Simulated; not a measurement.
## Geometry relaxation of C19H33ClOSi (charge +1) (part 1 of 2)

C19H33ClOSi, charge +1, multiplicity 2, computed with UKS PBE-D4/def2-SVP.

The geometry: PBE-D4/def2-SVP start.

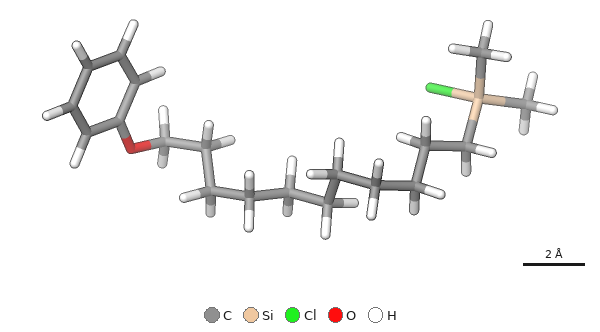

**Figure 1.** The input geometry (stick view, seen on its broad side). Bond lengths as drawn: Cl–Si 2.11 Å, C–C 1.40 to 1.54 Å, C–H 1.10 to 1.11 Å, C–O 1.36 to 1.43 Å and C–Si 1.88 to 1.89 Å.

**Key numbers**

- outcome: converged
- total energy: −42624.4554 eV
- mean-field energy: −42622.9153 eV
- dispersion energy: −1.5400 eV
- ⟨S²⟩: 0.753
- HOMO (either spin): −8.91 eV
- LUMO (either spin): −8.90 eV
- largest force (length of the vector) at the end: 0.040 eV/Å
- hardware: 2 CPU threads and a GPU, shared host
- wall time: 54 s (CPU time 70 s)
- peak memory: 1.3 GiB

**Input file**
```yaml
crystal:
  periodic: [false, false, false]
  atoms:
    - {symbol: C, position_ang: [-7.479473, 1.926126, 0.764637]}
    - {symbol: Si, position_ang: [-5.789391, 1.804046, -0.053529]}
    - {symbol: C, position_ang: [-5.653471, 2.959982, -1.533497]}
    - {symbol: Cl, position_ang: [-4.351323, 2.429606, 1.362700]}
    - {symbol: C, position_ang: [-5.370047, 0.018057, -0.505126]}
    - {symbol: C, position_ang: [-3.957827, -0.198446, -1.067445]}
    - {symbol: C, position_ang: [-3.628796, -1.668980, -1.348862]}
    - {symbol: C, position_ang: [-2.237572, -1.905002, -1.956083]}
    - {symbol: C, position_ang: [-1.049342, -1.402178, -1.120823]}
    - {symbol: C, position_ang: [-0.947300, -2.022564, 0.277460]}
    - {symbol: C, position_ang: [0.244065, -1.528013, 1.109606]}
    - {symbol: C, position_ang: [1.620581, -1.920571, 0.557084]}
    - {symbol: C, position_ang: [2.800153, -1.556521, 1.467194]}
    - {symbol: C, position_ang: [3.001820, -0.050918, 1.671732]}
    - {symbol: C, position_ang: [4.253163, 0.283321, 2.484289]}
    - {symbol: O, position_ang: [5.453489, -0.219133, 1.898003]}
    - {symbol: C, position_ang: [6.014298, 0.431568, 0.838639]}
    - {symbol: C, position_ang: [7.130733, -0.206051, 0.253903]}
    - {symbol: C, position_ang: [7.795212, 0.385048, -0.824577]}
    - {symbol: C, position_ang: [7.362864, 1.619657, -1.341739]}
    - {symbol: C, position_ang: [6.254445, 2.250292, -0.761046]}
    - {symbol: C, position_ang: [5.573869, 1.668410, 0.321929]}
    - {symbol: H, position_ang: [-7.531486, 1.280252, 1.664134]}
    - {symbol: H, position_ang: [-8.275118, 1.603779, 0.060827]}
    - {symbol: H, position_ang: [-7.695884, 2.967776, 1.076178]}
    - {symbol: H, position_ang: [-6.383708, 2.671336, -2.318122]}
    - {symbol: H, position_ang: [-5.860510, 4.007761, -1.237017]}
    - {symbol: H, position_ang: [-4.637919, 2.924087, -1.975672]}
    - {symbol: H, position_ang: [-6.139608, -0.335455, -1.230153]}
    - {symbol: H, position_ang: [-5.515286, -0.599045, 0.410032]}
    - {symbol: H, position_ang: [-3.221105, 0.222657, -0.349468]}
    - {symbol: H, position_ang: [-3.829412, 0.388763, -2.005208]}
    - {symbol: H, position_ang: [-3.736672, -2.248547, -0.404651]}
    - {symbol: H, position_ang: [-4.396127, -2.086952, -2.037673]}
    - {symbol: H, position_ang: [-2.196786, -1.422711, -2.958114]}
    - {symbol: H, position_ang: [-2.111176, -2.994753, -2.142107]}
    - {symbol: H, position_ang: [-1.097084, -0.294337, -1.021372]}
    - {symbol: H, position_ang: [-0.116080, -1.606038, -1.688239]}
    - {symbol: H, position_ang: [-1.881276, -1.812087, 0.842168]}
    - {symbol: H, position_ang: [-0.896176, -3.131969, 0.183179]}
    - {symbol: H, position_ang: [0.151575, -1.927755, 2.144427]}
    - {symbol: H, position_ang: [0.175448, -0.421348, 1.208389]}
    - {symbol: H, position_ang: [1.631925, -3.018708, 0.376894]}
    - {symbol: H, position_ang: [1.778934, -1.451425, -0.439677]}
    - {symbol: H, position_ang: [3.735720, -1.979613, 1.044200]}
    - {symbol: H, position_ang: [2.668215, -2.045233, 2.460173]}
    - {symbol: H, position_ang: [3.051836, 0.454391, 0.682202]}
    - {symbol: H, position_ang: [2.132733, 0.396739, 2.201037]}
    - {symbol: H, position_ang: [4.202617, -0.210566, 3.476861]}
    - {symbol: H, position_ang: [4.336146, 1.378478, 2.667248]}
    - {symbol: H, position_ang: [7.455691, -1.169003, 0.674312]}
    - {symbol: H, position_ang: [8.666003, -0.123666, -1.266282]}
    - {symbol: H, position_ang: [7.885787, 2.082578, -2.191467]}
    - {symbol: H, position_ang: [5.901392, 3.216102, -1.154835]}
    - {symbol: H, position_ang: [4.707219, 2.186784, 0.753352]}
basis:
  gaussian: {orbitals: def2-SVP, fitting: {mean_field: def2-universal-jkfit}}
total_charge: 1
magnetization: {spin_polarized: true, initial_magnetization: 1}
hamiltonian: {xc: pbe, dispersion: d4}
scf: {lower_state_search: "off"}
output: {orbitals: {seedname: orbitals}}
relax: {f_tol: 0.03, max_steps: 70}
```

Launched with:
```bash
dft run in.yaml --threads 2 --pin off --events-out ev --progress --plain --max-ram 32768MiB --backend cuda --devices 0, --max-vram 18GiB
```

**Output**
```
Functional definition: PBE
  name "PBE"
  cite "Perdew, Burke & Ernzerhof, Phys. Rev. Lett. 77, 3865 (1996) doi:10.1103/PhysRevLett.77.3865"
  parent pbe
  parameter kappa = 0.804
  parameter beta = 0.06672455060314922
  exchange = pbe_x(kappa = kappa, mu = beta*pi^2/3)
  correlation = pbe_c(beta = beta)
these checks for a lower state are left out or cut short: stability, starts, cluster_reference, orbital_swaps, neighbouring_geometries, increment
2352 factors; integrals over basis functions are off by at most 2.5e-1 eV
mean field evaluation 1: about -42558.3605 eV, gradient 1.1e2 eV
mean field evaluation 2: about -42337.1673 eV, gradient 2.0e2 eV
mean field evaluation 4: about -42614.2317 eV, gradient 3.7e1 eV
mean field evaluation 8: about -42619.2965 eV, gradient 1.7e1 eV
mean field evaluation 16: about -42622.7998 eV, gradient 2.2e-1 eV
mean field -42622.80510205 eV, -1566.3591967254 hartree, gradient 2.4e-6 eV, S^2 0.752658; 0 other end points of the search recorded, 0 dependent functions left out
the calculation of the forces begins
reference -42622.80519132 eV, -1566.3592000060 hartree; 93, 92 occupied and 388, 389 virtual orbitals, 2352 factors
relax step   1: F+E_penalty+E_count = -42624.35001124 eV  Δ(F+E_penalty+E_count) = +0.000e0 eV  max|allowed force component| = 1.129e0 eV/Å  Δτ_max = 0.0000 Å  (57 SCF iters, accepted)
these checks for a lower state are left out or cut short: stability, starts, cluster_reference, orbital_swaps, neighbouring_geometries, increment
2352 factors; integrals over basis functions are off by at most 2.5e-1 eV
mean field -42622.88320927 eV, -1566.3620671127 hartree, gradient 6.2e-6 eV, S^2 0.752756; 0 other end points of the search recorded, 0 dependent functions left out
[... from here on the field's lines of each further geometry are left out, up to the last ...]
relax step   2: F+E_penalty+E_count = -42624.42989122 eV  Δ(F+E_penalty+E_count) = -7.988e-2 eV  max|allowed force component| = 6.136e-1 eV/Å  Δτ_max = 0.0513 Å  (28 SCF iters, accepted)
relax step   3: F+E_penalty+E_count = -42624.45006023 eV  Δ(F+E_penalty+E_count) = -2.017e-2 eV  max|allowed force component| = 1.332e-1 eV/Å  Δτ_max = 0.0253 Å  (26 SCF iters, accepted)
relax step   4: F+E_penalty+E_count = -42624.45207838 eV  Δ(F+E_penalty+E_count) = -2.018e-3 eV  max|allowed force component| = 3.225e-2 eV/Å  Δτ_max = 0.0278 Å  (25 SCF iters, accepted)
relax step   5: F+E_penalty+E_count = -42624.45265684 eV  Δ(F+E_penalty+E_count) = -5.785e-4 eV  max|allowed force component| = 3.008e-2 eV/Å  Δτ_max = 0.0235 Å  (19 SCF iters, accepted)
relax step   6: F+E_penalty+E_count = -42624.45302384 eV  Δ(F+E_penalty+E_count) = -3.670e-4 eV  max|allowed force component| = 2.942e-2 eV/Å  Δτ_max = 0.0261 Å  (18 SCF iters, accepted)
relax step   7: F+E_penalty+E_count = -42624.45378746 eV  Δ(F+E_penalty+E_count) = -7.636e-4 eV  max|allowed force component| = 3.124e-2 eV/Å  Δτ_max = 0.0874 Å  (24 SCF iters, accepted)
relax step   8: F+E_penalty+E_count = -42624.45434752 eV  Δ(F+E_penalty+E_count) = -5.601e-4 eV  max|allowed force component| = 2.928e-2 eV/Å  Δτ_max = 0.0851 Å  (23 SCF iters, accepted)
the calculation of the forces begins
reference -42622.91408110 eV, -1566.3632016317 hartree; 93, 92 occupied and 388, 389 virtual orbitals, 2352 factors
relax step   9: F+E_penalty+E_count = -42624.45488408 eV  Δ(F+E_penalty+E_count) = -5.366e-4 eV  max|allowed force component| = 2.762e-2 eV/Å  Δτ_max = 0.0901 Å  (23 SCF iters, accepted)
these checks for a lower state are left out or cut short: stability, starts, cluster_reference, orbital_swaps, neighbouring_geometries, increment
2352 factors; integrals over basis functions are off by at most 2.5e-1 eV
mean field -42622.91522736 eV, -1566.3632437560 hartree, gradient 3.1e-6 eV, S^2 0.752927; 0 other end points of the search recorded, 0 dependent functions left out
the calculation of the forces begins
reference -42622.91531691 eV, -1566.3632470467 hartree; 93, 92 occupied and 388, 389 virtual orbitals, 2352 factors
relax step  10: F+E_penalty+E_count = -42624.45527364 eV  Δ(F+E_penalty+E_count) = -3.896e-4 eV  max|allowed force component| = 2.714e-2 eV/Å  Δτ_max = 0.0634 Å  (22 SCF iters, accepted)
```

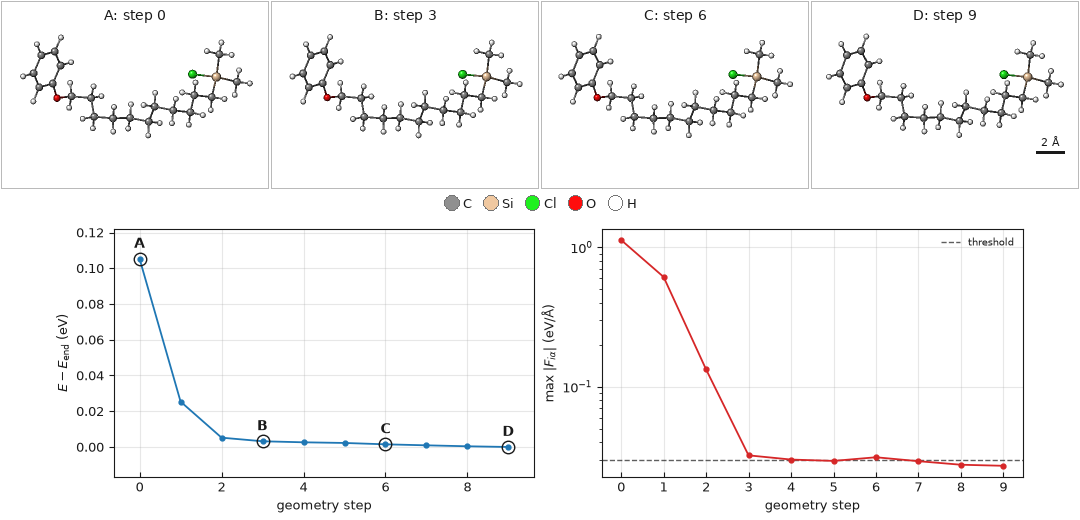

**Figure 2.** Frames of the relaxation (ball-and-stick view, seen at a tilt) above the curves, on which the letters mark them (the first geometry is step 0 here and step 1 in the log).

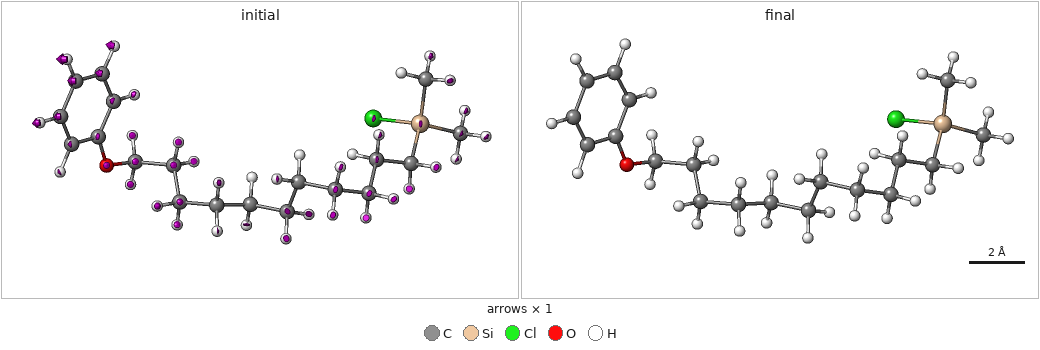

**Figure 3.** Before (left) and after (right) the relaxation, at one scale (ball-and-stick view, seen at a tilt). The pink arrows give the displacements, at true length. The energy falls by 0.105 eV in 9 geometry steps. The largest force component goes from 1.1 to 0.027 eV/Å. H53 moves most after the best rigid fit: 0.43 Å. By element the largest moves are H 0.43 Å, C 0.33 Å, O 0.14 Å, Cl 0.11 Å, Si 0.10 Å. Among the contacts that change: Si2–C5 1.889 → 1.928 Å, O16–C17 1.364 → 1.332 Å, C15–O16 1.427 → 1.449 Å, C17–C18 1.412 → 1.432 Å. Among the angles that change: Si2–C5–H29 107.6° → 104.4°, C1–Si2–C3 111.5° → 114.1°, C15–O16–C17 119.8° → 122.2°. (Atoms are counted from 1 in the order of the input.)

```
Total energy: -42624.45536319 eV, -1566.4198427036 hartree
Atom 0 at    -7.587050     1.870359     0.757243 Å, force     0.001559    -0.003720    -0.002370 eV/Å
Atom 1 at    -5.890314     1.816201    -0.038454 Å, force     0.002593     0.002247     0.004931 eV/Å
Atom 2 at    -5.718415     2.911264    -1.552654 Å, force    -0.000979    -0.001794    -0.002889 eV/Å
Atom 3 at    -4.459144     2.419418     1.380528 Å, force    -0.004182    -0.000128    -0.003993 eV/Å
Atom 4 at    -5.438815    -0.009684    -0.461428 Å, force     0.000445    -0.006535    -0.002411 eV/Å
Atom 5 at    -4.048661    -0.193816    -1.053271 Å, force    -0.002613     0.006745     0.002998 eV/Å
Atom 6 at    -3.715227    -1.683728    -1.289979 Å, force    -0.000319    -0.007594    -0.000437 eV/Å
Atom 7 at    -2.325928    -1.898715    -1.914326 Å, force    -0.001184     0.000028    -0.001865 eV/Å
Atom 8 at    -1.129723    -1.376550    -1.108653 Å, force    -0.000717     0.002409    -0.000823 eV/Å
Atom 9 at    -1.003113    -1.957450     0.304281 Å, force    -0.002104    -0.000308     0.002061 eV/Å
Atom 10 at     0.222556    -1.466571     1.088723 Å, force    -0.000614     0.000715     0.002373 eV/Å
Atom 11 at     1.570633    -1.910855     0.505115 Å, force    -0.001596    -0.001330    -0.001254 eV/Å
Atom 12 at     2.790182    -1.571389     1.372818 Å, force     0.002292    -0.000528    -0.002069 eV/Å
Atom 13 at     3.024834    -0.068990     1.563883 Å, force     0.003768     0.002751     0.000277 eV/Å
Atom 14 at     4.270272     0.264699     2.382510 Å, force    -0.014503    -0.003118     0.003205 eV/Å
Atom 15 at     5.475009    -0.244601     1.759496 Å, force     0.017087     0.021358    -0.013537 eV/Å
Atom 16 at     6.118837     0.427528     0.806180 Å, force    -0.002590    -0.017152     0.011746 eV/Å
Atom 17 at     7.278980    -0.231251     0.286297 Å, force     0.006622     0.010540    -0.014526 eV/Å
Atom 18 at     8.035286     0.382685    -0.704091 Å, force    -0.008586    -0.013504     0.010435 eV/Å
Atom 19 at     7.656929     1.652886    -1.196400 Å, force     0.015737     0.015223    -0.013276 eV/Å
Atom 20 at     6.507768     2.303382    -0.684710 Å, force    -0.013016    -0.006575     0.002619 eV/Å
Atom 21 at     5.734440     1.708657     0.308447 Å, force     0.008966     0.005816    -0.008180 eV/Å
Atom 22 at    -7.629366     1.230447     1.660521 Å, force    -0.001227     0.001192     0.000032 eV/Å
Atom 23 at    -8.357940     1.521669     0.039352 Å, force     0.000412     0.000910     0.001258 eV/Å
Atom 24 at    -7.831602     2.910424     1.055175 Å, force    -0.000871     0.000489     0.000397 eV/Å
Atom 25 at    -6.407532     2.569078    -2.352461 Å, force     0.001849     0.001710     0.003948 eV/Å
Atom 26 at    -5.978196     3.957838    -1.293081 Å, force     0.000971    -0.001751    -0.001099 eV/Å
Atom 27 at    -4.683597     2.899011    -1.947383 Å, force    -0.003887     0.000746     0.000102 eV/Å
```

Hardware used: one NVIDIA H100 GPU, with 2 threads of AMD EPYC 7R13. The machine and GPU were shared, and the program was a development build.
